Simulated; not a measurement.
Single-point calculation, with input and output: LaI₂

The run: single-point calculation of LaI₂ (I4/mmm, 3 atoms in the cell). Method and program: DFT PBE+D3(BJ), scalar-relativistic, plane waves, PAW, no spin polarisation.

The structure derives from an entry of the Crystallography Open Database.

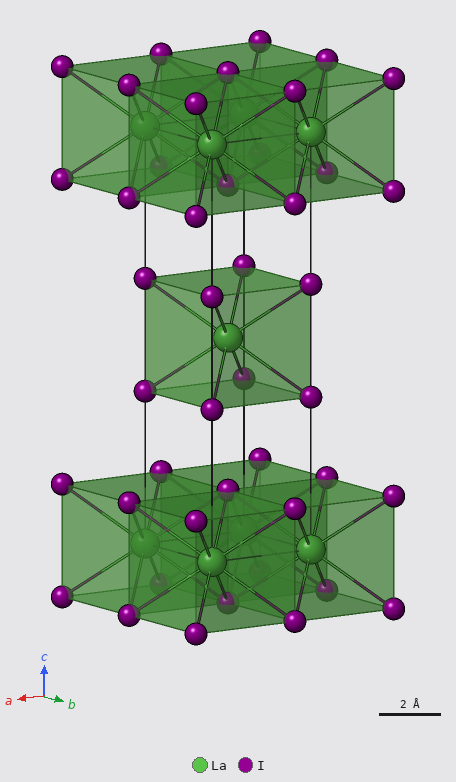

Fig. 1: The structure (polyhedral view of the cell 2 times as large as that of the calculation, set on its symmetry axes, seen at an oblique angle; polyhedra are completed across the faces of the cell).

### Input
```yaml
crystal:
  lattice:
    - [-1.961, 1.961, 6.985]
    - [1.961, -1.961, 6.985]
    - [1.961, 1.961, -6.985]
  atoms:
    - { symbol: La, position: [0.0, 0.0, 0.0] }
    - { symbol: I, position: [0.365, 0.365, 0.0] }
    - { symbol: I, position: [0.635, 0.635, 0.0] }
basis:
  ecutwfc: 420
kpoints:
  mp_grid: { grid: [16, 16, 16] }
hamiltonian:
  xc: pbe
  dispersion: d3bj
scf:
  occupations: { method: gaussian, width: 0.1 }
output:
  forces: true
  stress: true
  eigenvalues: true
  populations: true
```

Hardware: 1 thread of Intel Xeon (Sapphire Rapids), 192 GiB of memory available, shared host.

Launched with:
```bash
dft run input.yaml --threads 1 --pin off --max-ram 2560MiB --backend cpu --events-out ev --progress --plain --runs-dir out
```

### Log
```
basis.fft_grid_basis auto: the FFT boxes are laid along the combinations [[1, 0, 1], [0, 1, 1], [0, 0, 1]] of the cell's own vectors, 3.922, 3.922 and 7.515 Å long. The dense box has 27×27×54 points. Along the cell's own vectors, as sized, it would have 54×54×54, 4.00 times as many. Of the 16 symmetry operations that the crystal satisfies within crystal.symmetry.tolerance (time reversal apart; of a slab, those that keep its plane) the dense box along the cell's own vectors carries 16, and the one as laid loses 12 of those. basis.fft_grid_basis: typed keeps the cell's own vectors: state it where this run's energies or levels are differenced outside the engine with another run's, or held beside a run that keeps those vectors.
La: projections on atomic orbitals take those of the free atom [Kr 4d10] 4f0 5s2 5p6 5d1 6s2, of charge +0.00 (hamiltonian.pseudopotentials.projection_atoms); the dataset's partial waves leave at most 1.9e-5 of an orbital's norm unspanned inside its sphere
Engine: dft, x86_64-unknown-linux-gnu
Pseudopotentials: kind: paw
Pseudopotential: La, paw, valence charge 11, recommended cutoff 420 eV (normal), La.paw
Pseudopotential: I, paw, valence charge 17, recommended cutoff 420 eV (normal), I.paw
Functional definition: PBE
  parameter kappa = 0.804
  parameter beta = 0.06672455060314922
  exchange = pbe_x(kappa = kappa, mu = beta*pi^2/3)
  correlation = pbe_c(beta = beta)
Crystal: 3 atoms, lattice volume = 107.444 Å³
Basis set: ecut = 420 eV, 2139 PW (Γ), FFT grids on a1+a3, a2+a3, a3, exchange–correlation on 54×54×108 points (8 copies of the dense FFT grid, shifted against one another)
Bands: 27, of which v1, the nominal top of the filled ones, is band 23 counted from 1 (22 counted from 0)
Symmetry: 16 space group operations
Space group: I4/mmm (ITA 139), of the structure as read, at distance tolerance 4.8e-5 Å
k-points: 349 of 4096
Non-local potential: La, projectors of the file, l = 0: 3, l = 1: 2, l = 2: 2, l = 3: 3
Non-local potential: I, projectors of the file, l = 0: 2, l = 1: 2, l = 2: 2, l = 3: 2
PAW form: soft (Blöchl's): semilocal exchange-correlation on the pseudo side does not see the compensation charge
PAW one-centre angular grid: La, 590 points (default); XC on 64 Gauss nodes
PAW one-centre angular grid: I, 590 points (default); XC on 64 Gauss nodes
Initial density: superposition of atomic densities (neutral atoms: chi_scale 0, normalization atom), corrected by the library's trained network
Initial wavefunctions: pseudopotential atomic-orbital guess
Functional: x = pbe(κ = 0.804, μ = 0.2195149727645171), c = pbe(β = 0.06672455060314922)
SCF iter   1: F=—  HF=-21281.321344 eV  |F-HF|=—  |Δ(HF+E_count)|=         —  Δρ=4.02e-3  dr2=6.81e-2  ethr=1.77e-3  ⟨swp⟩=6.1  Hψ=38976  notcnv=0
preconditioner: auto → LDOS  [metal: Δε(μ)=0.011 eV  Ē_g=7.221 eV  σ=0.100 eV  W_gap=0.06  n_scr=24 (ndim 8)  ℏωp=14.8 eV  f_vac=0.038  D(μ)=1.02/eV (n_scr^D=2)  β→1.0]
SCF iter   2: F=—  HF=-21281.321197 eV  |F-HF|=—  |Δ(HF+E_count)|=   1.47e-4  Δρ=3.89e-3  dr2=6.58e-2  ethr=1.51e-4  ⟨swp⟩=3.8  Hψ=25099  notcnv=0  defer=63
SCF iter   3: F=—  HF=-21281.307918 eV  |F-HF|=—  |Δ(HF+E_count)|=   1.33e-2  Δρ=9.45e-4  dr2=1.20e-3  ethr=1.46e-4  ⟨swp⟩=2.3  Hψ=13304  notcnv=0  defer=61
SCF iter   4: F=—  HF=-21281.308207 eV  |F-HF|=—  |Δ(HF+E_count)|=   2.89e-4  Δρ=3.56e-4  dr2=1.20e-4  ethr=2.67e-6  ⟨swp⟩=2.0  Hψ=16264  notcnv=0  defer=59
SCF iter   5: F=—  HF=-21281.308208 eV  |F-HF|=—  |Δ(HF+E_count)|=   1.06e-6  Δρ=1.05e-4  dr2=1.21e-5  ethr=2.67e-7  ⟨swp⟩=2.0  Hψ=17241  notcnv=0  defer=59
SCF iter   6: F=—  HF=-21281.308220 eV  |F-HF|=—  |Δ(HF+E_count)|=   1.25e-5  Δρ=3.04e-5  dr2=1.13e-6  ethr=2.69e-8  ⟨swp⟩=3.0  Hψ=18119  notcnv=0  defer=39
SCF iter   7: F=-21281.308221 eV  HF=-21281.308220 eV  |F-HF|=6.04e-8  |Δ(HF+E_count)|=   2.95e-7  Δρ=7.50e-6  dr2=4.35e-8  ethr=2.22e-10  ⟨swp⟩=6.6  Hψ=51205  notcnv=0
SCF 1 converged in 7 iterations: F = -21281.308221 eV  dr2 = 4.35e-8
  greatest PAW one-centre occupation: 0.999 electrons in one spin orbital (limit 2), on the I atom at site 2 (counted from 0), in its partial waves of l = 2
SCF converged after 7 iterations
Free energy (F): -21281.308221 eV
Harris-Foulkes:  -21281.308220 eV  (|F-HF|=6.04e-8)
Internal energy: -21281.302829 eV  (E = F + TS)
E sigma→0 (E₀):  -21281.305525 eV
Entropy (-TS):   -0.005391 eV (-1.797 meV/atom)
Fermi energy:    10.083967 eV
--- Per-component energies (eV) ---
  E_band       = -746.545038
  E_kinetic    = 571.152944
  E_local      = -4166.317554  (includes V_loc(G=0)·N_el)
  E_nonlocal   = -85.530595
  E_hartree    = 2118.986051
  E_xc         = -396.286297
  E_vxc        = -405.976722  (∫ρ·V_xc dr)
  E_paw        = -15049.679065  (= ΣΔE_a)
  E_vpaw       = -897.838631  (= ΣTr[D̂ρ^β])
  E_aug_tail   = -0.000018  (compensation charges beyond the density's cutoff)
  E_ewald      = -4272.485955
  E_disp       = -1.142339  (pairwise vdW)
  E_smearing   = -0.005391  (= −TS)
  E_closure    = 0.000000  (closes the sum)
  Σ components = -21281.308221   (vs F -21281.308221, Δ=0.00e0)
--- Forces (eV/Å), atoms counted from 1 ---
  atom   1  La    -0.00000000     0.00000000     0.00000000
  atom   2  I     -0.00000000     0.00000000    -0.00677311
  atom   3  I      0.00000000    -0.00000000     0.00677311
  max |Σ_I F_I| component: 1.73e-18 eV/Å
--- Stress (GPa, compression-positive) ---
       -0.626904       0.000000      -0.000000
        0.000000      -0.626904       0.000000
        0.000000      -0.000000      -0.497123
  P = ⅓ Tr σ = -0.5836 GPa (-5.836 kbar)
--- Band table (eV; the first three rows and the last of 349) ---
  k-point 0: bands = ["-36.1355", "-36.1354", "-36.1323", "-36.1323", "-36.1242", "-36.1242", "-36.1241", "-36.1241", "-36.1218", "-36.1200", "-23.5455", "-7.5872", "-6.9817", "-6.9817", "-4.4140", "-3.5008", "4.1721", "6.7890", "6.7890", "7.3959", "7.3959", "7.5892", "8.8353", "10.7920", "10.9968", "11.1039", "11.1039"]
  k-point 1: bands = ["-36.1355", "-36.1354", "-36.1322", "-36.1322", "-36.1242", "-36.1242", "-36.1241", "-36.1241", "-36.1218", "-36.1200", "-23.5423", "-7.5711", "-7.0254", "-7.0007", "-4.3485", "-3.5104", "4.2516", "6.6529", "6.7900", "7.1284", "7.2323", "7.5495", "9.0655", "10.8487", "10.9851", "11.0924", "11.1048"]
  k-point 2: bands = ["-36.1356", "-36.1355", "-36.1319", "-36.1319", "-36.1243", "-36.1242", "-36.1242", "-36.1241", "-36.1216", "-36.1199", "-23.5333", "-7.5265", "-7.1326", "-7.0544", "-4.1822", "-3.5317", "4.4655", "6.3076", "6.5440", "6.7533", "6.9069", "7.4555", "9.5744", "10.9320", "10.9705", "11.0698", "11.1102"]
  k-point 348: bands = ["-36.1355", "-36.1354", "-36.1324", "-36.1323", "-36.1245", "-36.1245", "-36.1238", "-36.1238", "-36.1218", "-36.1200", "-23.5455", "-7.5999", "-6.9818", "-6.9818", "-4.1655", "-3.7842", "5.1760", "6.0013", "7.0688", "7.0688", "7.0894", "7.0894", "8.8178", "10.5642", "10.8123", "11.0951", "11.0951"]
--- Löwdin populations: 3 sites ---
  site symbol       q [e]
     0     La     10.8460
     1      I     17.0300
     2      I     17.0300
  spilling = 0.002087 (of n_electrons = 45.000000)
```

### File populations.tsv
```
# site	symbol	l	j	q
# orbitals = lowdin
# n_electrons = 45.000000
# spilling = 0.002087
# projection_atom_La: [Kr 4d10] 4f0 5s2 5p6 5d1 6s2
0	La	0_5S	-	1.968576
0	La	0_6S	-	0.427154
0	La	1_5P	-	5.979012
0	La	2_5D	-	2.268358
0	La	3_4F	-	0.202944
1	I	0_5S	-	1.873023
1	I	1_5P	-	5.158210
1	I	2_4D	-	9.998784
2	I	0_5S	-	1.873023
2	I	1_5P	-	5.158210
2	I	2_4D	-	9.998784
```

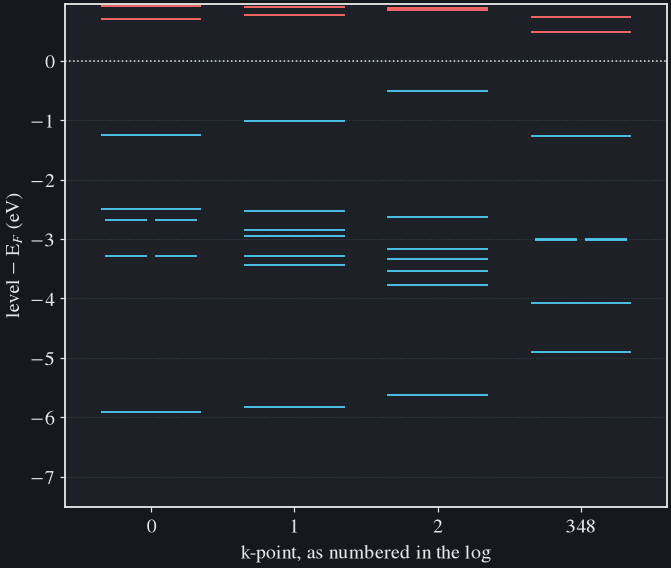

Fig. 2: Kohn–Sham levels near the Fermi level (dotted) at the few k-points that the log prints; levels within 0.02 eV of each other stand side by side. The system is metallic on the full mesh.

### Summary

- outcome: converged
- space group (tolerance 0.01 Å): I4/mmm (139)
- electrons treated: 45
- free energy: −21281.3082 eV
- Fermi energy: 10.084 eV
- gap on the k-point mesh: none (metallic)
- pressure: −0.58 GPa
- largest force (length of the vector): 0.007 eV/Å
- wall time: 61 s
- peak memory: 0.96 GiB

### Remarks

The cell holds an odd number of electrons but the run has no spin polarisation, so it comes out as a metal.
